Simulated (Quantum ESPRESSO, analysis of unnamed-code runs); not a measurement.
**BP (F-43m):H_P (0), modes by finite differences (Quantum ESPRESSO)**

Aim: the highest vibrational modes at H_P in BP (F-43m), charge 0, from forces under small displacements. Model: a cell of 54 host atoms with 1 P taken out and 1 H put in.

Program: Quantum ESPRESSO 7.5. Level of theory: Quantum ESPRESSO plane-wave DFT, PBE, JTH 2.0 PBE potentials; relaxation and finite-displacement force constants of a defect supercell. Results are calculated unless marked as measured.

## 1. Starting point

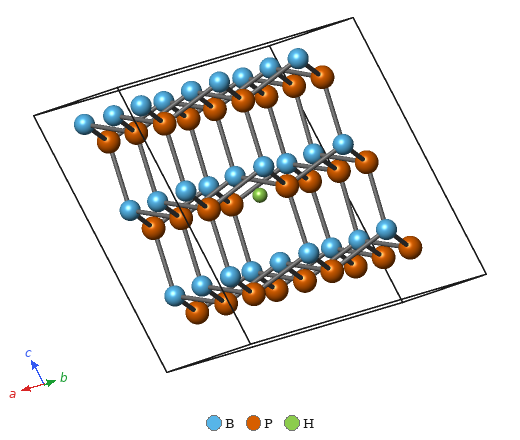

Start, viewed slightly off an axis; boron blue, phosphorus orange, hydrogen green.

The cell holds 54 atoms: 27 B, 26 P and 1 H. Cell: a = 9.646 Å, b = 9.646 Å, c = 9.646 Å, α = 60.0°, β = 60.0°, γ = 60.0°. It derives from BP. Nearest the centre at fractional (0.250, 0.583, 0.583): H10 at 0.01 Å, B17 at 1.94 Å, B29 at 1.96 Å, B33 at 1.96 Å, B35 at 1.98 Å, P16 at 3.20 Å, P26 at 3.20 Å, P6 at 3.21 Å.

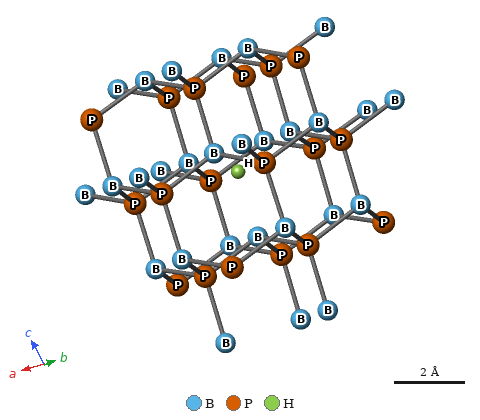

The atoms within 5 Å of the centre.

The host's cell was relaxed beforehand at this level; the supercell's shortest repeat is 9.6 Å, and it is sampled at the zone centre.

## 2. Relaxation

Harmonic modes want a structure without forces; the start is slightly displaced and has no symmetry.

Contents of pw.in:

```
&CONTROL
  calculation = 'relax'
  prefix = 'pwscf'
  outdir = './tmp'
  pseudo_dir = './pseudo'
  tprnfor = .true.
  disk_io = 'low'
  nstep = 90
  forc_conv_thr = 0.00047
  etot_conv_thr = 0.0001
/
&SYSTEM
  ibrav = 0
  nat = 54
  ntyp = 3
  ecutwfc = 40
  ecutrho = 240
  nbnd = 114
  occupations = 'smearing'
  smearing = 'fd'
  degauss = 0.00073499
  nosym = .true.
/
&ELECTRONS
  conv_thr = 5d-08
  electron_maxstep = 100
  mixing_beta = 0.5
/
&IONS
  ion_dynamics = 'bfgs'
/
ATOMIC_SPECIES
B     10.8100 B.GGA_PBE-JTH.UPF
P     30.9738 P.GGA_PBE-JTH.UPF
H      1.0080 H.GGA_PBE-JTH.UPF
CELL_PARAMETERS angstrom
   0.0000000000    6.8207983524    6.8207983524
   6.8207983524    0.0000000000    6.8207983524
   6.8207983524    6.8207983524    0.0000000000
ATOMIC_POSITIONS crystal
B      0.0000257054   -0.0006285773    0.0006312826
P      0.2493889364    0.2484302780    0.2496111715
B      0.0008663192   -0.0019487581    0.3354143566
P      0.2516133052    0.2491715450    0.5827972672
B     -0.0011711981    0.0011068687    0.6657916203
P      0.2472542069    0.2517394247    0.9164563222
B     -0.0013525360    0.3306356066   -0.0014833587
P      0.2491631211    0.5847667649    0.2480495663
B     -0.0031452789    0.3309438649    0.3360675219
H      0.2506635964    0.5829189211    0.5825630758
B      0.0000812186    0.3311001986    0.6655347941
P      0.2511679731    0.5803894655    0.9178317752
B      0.0003665016    0.6650167366    0.0015784097
P      0.2503144220    0.9164925108    0.2499285059
B      0.0029248990    0.6667300325    0.3305758786
P      0.2527774037    0.9141517411    0.5824458463
B      0.0037431249    0.6645998699    0.6673227700
P      0.2520347633    0.9159001337    0.9147957762
B      0.3342186862   -0.0010316348    0.0006164734
P      0.5834384670    0.2484089796    0.2530584020
B      0.3327404653    0.0008727511    0.3329073157
P      0.5837860263    0.2491158415    0.5816066658
B      0.3321490112   -0.0017263220    0.6703695107
P      0.5827276044    0.2462240869    0.9186950372
B      0.3351178362    0.3343132025   -0.0019984520
P      0.5818102053    0.5840459054    0.2508035346
B      0.3348130353    0.3309123377    0.3352041102
P      0.5839221563    0.5824789173    0.5835199088
B      0.3323125902    0.3343287389    0.6652374023
P      0.5858214557    0.5822814545    0.9167430412
B      0.3337211051    0.6655314687    0.0010821024
P      0.5828119755    0.9184709733    0.2505094834
B      0.3332776608    0.6630097149    0.3341514094
P      0.5842469996    0.9137739191    0.5817500749
B      0.3347066850    0.6634642259    0.6702298851
P      0.5847873722    0.9162968409    0.9156643431
B      0.6674066153    0.0008048771   -0.0011928215
P      0.9148713144    0.2516212202    0.2495221378
B      0.6657540913    0.0014840021    0.3319269325
P      0.9188908591    0.2481996859    0.5832468673
B      0.6657881647    0.0006176605    0.6662454051
P      0.9180182445    0.2494463635    0.9128269473
B      0.6680181350    0.3281419263    0.0005103559
P      0.9157614452    0.5859516778    0.2490458416
B      0.6662063422    0.3365407309    0.3304139180
P      0.9147078472    0.5846897682    0.5851474375
B      0.6669781787    0.3354377851    0.6642106425
P      0.9163350396    0.5819203779    0.9168857181
B      0.6673323702    0.6687654547   -0.0034756205
P      0.9179128556    0.9154497806    0.2508780234
B      0.6664549838    0.6656463140    0.3328265843
P      0.9159154925    0.9167582662    0.5832592371
B      0.6691140924    0.6678567716    0.6624448608
P      0.9166165982    0.9174585684    0.9143986184
K_POINTS gamma
```

Command:

```bash
OMP_NUM_THREADS=1 mpirun -n 4 pw.x -in pw.in > pw.out
```

The program printed:

```text
[shortened: banners, details of potentials and solvers, and blank lines are left out]
     file B.GGA_PBE-JTH.UPF: wavefunction(s)  2S 0S 2P 0P renormalized
     file P.GGA_PBE-JTH.UPF: wavefunction(s)  0S 0P renormalized
     file H.GGA_PBE-JTH.UPF: wavefunction(s)  1S 0S 0P renormalized
     gamma-point specific algorithms are used
     bravais-lattice index     =            0
     lattice parameter (alat)  =      18.2284  a.u.
     unit-cell volume          =    4282.8437 (a.u.)^3
     number of atoms/cell      =           54
     number of atomic types    =            3
     number of electrons       =       212.00
     number of Kohn-Sham states=          114
     kinetic-energy cutoff     =      40.0000  Ry
     charge density cutoff     =     240.0000  Ry
     scf convergence threshold =      5.0E-08
     mixing beta               =       0.5000
     number of iterations used =            8  plain     mixing
     energy convergence thresh.=      1.0E-04
     force convergence thresh. =      4.7E-04
     Exchange-correlation= SLA PW PBX PBC
                           (   1   4   3   4   0   0   0)
     nstep                     =           90
     crystal axes: (cart. coord. in units of alat)
               a(1) = (   0.000000   0.707107   0.707107 )
               a(2) = (   0.707107   0.000000   0.707107 )
               a(3) = (   0.707107   0.707107   0.000000 )
     PseudoPot. # 1 for B  read from file:
     B.GGA_PBE-JTH.UPF
     Pseudo is Projector augmented-wave + core cor, Zval =  3.0
     Shape of augmentation charge: SINC**2
     PseudoPot. # 2 for P  read from file:
     P.GGA_PBE-JTH.UPF
     Pseudo is Projector augmented-wave + core cor, Zval =  5.0
     Shape of augmentation charge: SINC**2
     PseudoPot. # 3 for H  read from file:
     H.GGA_PBE-JTH.UPF
     Pseudo is Projector augmented-wave + core cor, Zval =  1.0
     Shape of augmentation charge: SINC**2
     atomic species   valence    mass     pseudopotential
     B                 3.00    10.81000     B ( 1.00)
     P                 5.00    30.97380     P ( 1.00)
     H                 1.00     1.00800     H ( 1.00)
     No symmetry found
     site n.     atom                  positions (alat units)
         1        B      tau(   1) = (   0.0000019   0.0004646  -0.0004263  )
         2        P      tau(   2) = (   0.3521685   0.3528464   0.3520113  )
         3        B      tau(   3) = (   0.2357958   0.2377863  -0.0007654  )
         4        P      tau(   4) = (   0.5882908   0.5900174   0.3541084  )
[...]
number of k points=     1  Fermi-Dirac smearing, width (Ry)=  0.0007
                       cart. coord. in units 2pi/alat
        k(    1) = (   0.0000000   0.0000000   0.0000000), wk =   2.0000000
     Dense  grid:   134182 G-vectors     FFT dimensions: (  90,  90,  90)
     Smooth grid:    73200 G-vectors     FFT dimensions: (  75,  75,  75)
     Check: negative core charge=   -0.000003
     starting charge     211.9882, renormalised to     212.0000
     Checking if some PAW data can be deallocated...
     Self-consistent Calculation
     iteration #  1     ecut=    40.00 Ry     beta= 0.50
     total energy              =   -1754.07159120 Ry
     estimated scf accuracy    <       4.22078069 Ry
     iteration #  2     ecut=    40.00 Ry     beta= 0.50
     total energy              =   -1754.26140809 Ry
     estimated scf accuracy    <       1.05236653 Ry
     iteration #  3     ecut=    40.00 Ry     beta= 0.50
     total energy              =   -1754.43282685 Ry
     estimated scf accuracy    <       1.43642664 Ry
[...]
estimated scf accuracy    <       0.04032458 Ry
[... 339 further cycles ...]
     iteration #  6     ecut=    40.00 Ry     beta= 0.50
     total energy              =   -1754.81330824 Ry
     estimated scf accuracy    <          3.7E-09 Ry
     iteration #  7     ecut=    40.00 Ry     beta= 0.50
     total energy              =   -1754.81330824 Ry
     estimated scf accuracy    <          1.1E-09 Ry
     iteration #  8     ecut=    40.00 Ry     beta= 0.50
     End of self-consistent calculation
          k = 0.0000 0.0000 0.0000 (  9099 PWs)   bands (ev):
    -6.4818  -4.6682  -4.6681  -4.6538  -4.6461  -4.6212  -4.6207  -4.5918
    -4.3606  -3.9803  -3.9798  -3.9570  -3.9565  -3.9198  -3.3078  -2.2312
    -2.1980  -2.1966  -2.1620  -2.1609  -2.1520  -2.1357  -2.1348  -2.1119
    -2.0974  -2.0965   0.5174   1.0135   1.0142   1.0259   1.0265   1.0418
[...]
the Fermi energy is     9.8419 ev
!    total energy              =   -1754.81330824 Ry
     total all-electron energy =     -1754.813308 Ry
     estimated scf accuracy    <          2.0E-10 Ry
     smearing contrib. (-TS)   =       0.00000000 Ry
     internal energy E=F+TS    =   -1754.81330824 Ry
     The total energy is F=E-TS. E is the sum of the following terms:
     one-electron contribution =     173.39358248 Ry
     hartree contribution      =      41.09767421 Ry
     xc contribution           =    -175.80400493 Ry
     ewald contribution        =    -540.63149078 Ry
     one-center paw contrib.   =   -1252.86906923 Ry
     convergence has been achieved in   8 iterations
     Forces acting on atoms (cartesian axes, Ry/au):
     atom    1 type  1   force =    -0.00032931    0.00012808    0.00007685
     atom    2 type  2   force =    -0.00008727    0.00011525   -0.00003644
     atom    3 type  1   force =    -0.00017535   -0.00032375   -0.00031283
     atom    4 type  2   force =     0.00011549   -0.00006602   -0.00003095
[...]
Total force =     0.002534     Total SCF correction =     0.000029
     Energy error            =      1.3E-05 Ry
     Gradient error          =      5.5E-04 Ry/Bohr
     number of scf cycles    =  34
     number of bfgs steps    =  33
     energy             old  =   -1754.8132951960 Ry
     energy             new  =   -1754.8133082408 Ry
     CASE: energy            _new < energy            _old
     new trust radius        =       0.0062185833 bohr
     new conv_thr            =       0.0000000005 Ry
ATOMIC_POSITIONS (crystal)
B                0.0002582078       -0.0004508809       -0.0002509855
P                0.2518834459        0.2490017242        0.2491467705
B                0.0016109833       -0.0010456273        0.3326393092
P                0.2505026163        0.2511698868        0.5817677335
[...]
Check: negative core charge=   -0.000003
     Self-consistent Calculation
     iteration #  1     ecut=    40.00 Ry     beta= 0.50
     total energy              =   -1754.81331693 Ry
     estimated scf accuracy    <       0.00000651 Ry
     iteration #  2     ecut=    40.00 Ry     beta= 0.50
     total energy              =   -1754.81331738 Ry
     estimated scf accuracy    <       0.00000130 Ry
     iteration #  3     ecut=    40.00 Ry     beta= 0.50
     total energy              =   -1754.81331749 Ry
     estimated scf accuracy    <       0.00000098 Ry
[...]
estimated scf accuracy    <       0.00000022 Ry
     iteration #  5     ecut=    40.00 Ry     beta= 0.50
     total energy              =   -1754.81331768 Ry
     estimated scf accuracy    <       0.00000003 Ry
     iteration #  6     ecut=    40.00 Ry     beta= 0.50
     total energy              =   -1754.81331769 Ry
     estimated scf accuracy    <          2.2E-09 Ry
     iteration #  7     ecut=    40.00 Ry     beta= 0.50
     End of self-consistent calculation
          k = 0.0000 0.0000 0.0000 (  9099 PWs)   bands (ev):
    -6.4819  -4.6684  -4.6683  -4.6540  -4.6462  -4.6212  -4.6207  -4.5919
    -4.3610  -3.9805  -3.9801  -3.9569  -3.9564  -3.9196  -3.3075  -2.2312
    -2.1978  -2.1965  -2.1621  -2.1612  -2.1518  -2.1357  -2.1351  -2.1126
    -2.0974  -2.0966   0.5177   1.0135   1.0142   1.0261   1.0267   1.0417
[...]
the Fermi energy is     9.8417 ev
!    total energy              =   -1754.81331769 Ry
     total all-electron energy =     -1754.813318 Ry
     estimated scf accuracy    <          4.6E-10 Ry
     smearing contrib. (-TS)   =       0.00000000 Ry
     internal energy E=F+TS    =   -1754.81331769 Ry
     The total energy is F=E-TS. E is the sum of the following terms:
     one-electron contribution =     173.38065067 Ry
     hartree contribution      =      41.10403570 Ry
     xc contribution           =    -175.80432656 Ry
     ewald contribution        =    -540.62456349 Ry
     one-center paw contrib.   =   -1252.86911401 Ry
     convergence has been achieved in   7 iterations
     Forces acting on atoms (cartesian axes, Ry/au):
     atom    1 type  1   force =    -0.00013214    0.00002585    0.00004646
     atom    2 type  2   force =    -0.00016706    0.00012109   -0.00001384
     atom    3 type  1   force =    -0.00013201   -0.00026135   -0.00028548
     atom    4 type  2   force =     0.00026866   -0.00017249   -0.00000223
[...]
Total force =     0.002031     Total SCF correction =     0.000046
     Energy error            =      9.4E-06 Ry
     Gradient error          =      4.0E-04 Ry/Bohr
     bfgs converged in  35 scf cycles and  34 bfgs steps
     (criteria: energy <  1.0E-04 Ry, force <  4.7E-04 Ry/Bohr)
     End of BFGS Geometry Optimization
     Final energy             =   -1754.8133176859 Ry
Begin final coordinates
ATOMIC_POSITIONS (crystal)
B                0.0002582078       -0.0004508809       -0.0002509855
P                0.2518834459        0.2490017242        0.2491467705
B                0.0016109833       -0.0010456273        0.3326393092
P                0.2505026163        0.2511698868        0.5817677335
[...]
End final coordinates
   JOB DONE.
```

Run time: 18 min. Hardware: 4 MPI ranks of Intel Xeon Platinum 8175M at 2.50GHz (Skylake/Cascade Lake), shared host; peak memory 0.51 GiB; 72 min of CPU time.

Step by step (22 of 35):

| step | energy less that of the first step (eV) |
| --- | --- |
| 0 | 0.0000 |
| 2 | -0.8695 |
| 3 | -0.9829 |
| 5 | -1.2045 |
| 6 | -1.3035 |
| 8 | -1.5249 |
| 10 | -1.9502 |
| 11 | -2.2172 |
| 13 | -2.4970 |
| 15 | -2.9879 |
| 16 | -3.2228 |
| 18 | -3.4762 |
| 19 | -3.5554 |
| 21 | -3.6138 |
| 23 | -3.6453 |
| 24 | -3.6490 |
| 26 | -3.6540 |
| 28 | -3.6567 |
| 29 | -3.6573 |
| 31 | -3.6580 |
| 32 | -3.6582 |
| 34 | -3.6585 |

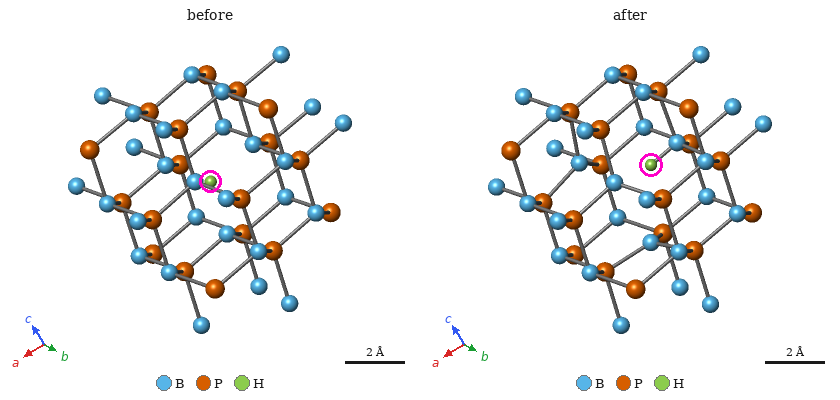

Before and after: the atoms that start within 5 Å of the centre. H10, which moves most, is ringed if it is among them.

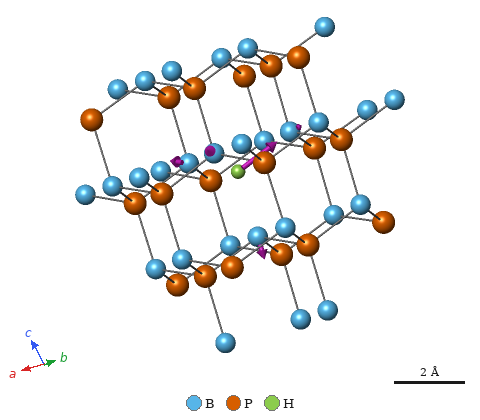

Displacements in the relaxation near the centre, exaggerated; the longest in the cell stands for 0.88 Å.

The atoms that moved most (Å):

| atom | dx | dy | dz | length |
| --- | --- | --- | --- | --- |
| H10 | 0.502 | -0.502 | -0.514 | 0.876 |
| B29 | -0.179 | 0.193 | -0.165 | 0.311 |
| B33 | -0.161 | -0.168 | 0.198 | 0.305 |
| B35 | 0.154 | 0.140 | 0.185 | 0.278 |
| B17 | 0.048 | -0.076 | -0.061 | 0.109 |
| B41 | -0.029 | 0.030 | 0.024 | 0.048 |
| B49 | -0.017 | 0.043 | -0.001 | 0.047 |
| B9 | -0.013 | 0.009 | 0.043 | 0.046 |

First to last step the energy falls by 3.659 eV; the largest move, 0.88 Å, is that of H10.

(Part 1 of 2 ends here.)

[Logs are printed without paths, hosts, clocks, repeated set-up lines and the standing remarks that a program may print on its own settings, such as how far it seeks lower states.]

[Hosts, paths, dates, database ids (printed as entryN), source tags and the programs' standing remarks are cut or masked in the printed files.]
